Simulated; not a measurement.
# SrSnP seen along its three axes

SrSnP, tetragonal, space group P4/nmm (No. 129), a = 4.322 Å and c = 8.884 Å. The picture shows the structure after relaxing cell and atoms with PBEsol.

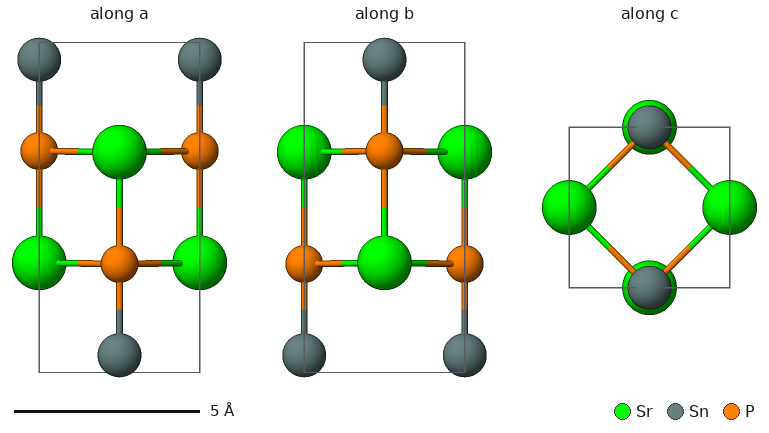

Down c the outline of the cell is a square, 4.32 Å on a side. The other two views show the cell's height c = 8.88 Å.

Atoms that lie behind one another merge in such a view: the 12 balls drawn show at 9 places down a, 9 places down b and 4 places down c.

Run time: 1.8 min on 4 threads of AMD EPYC (Zen 3), shared host (cell relaxation, PBEsol, SrSnP, 6 atoms, k-mesh 10×10×6, cutoff 420 eV).
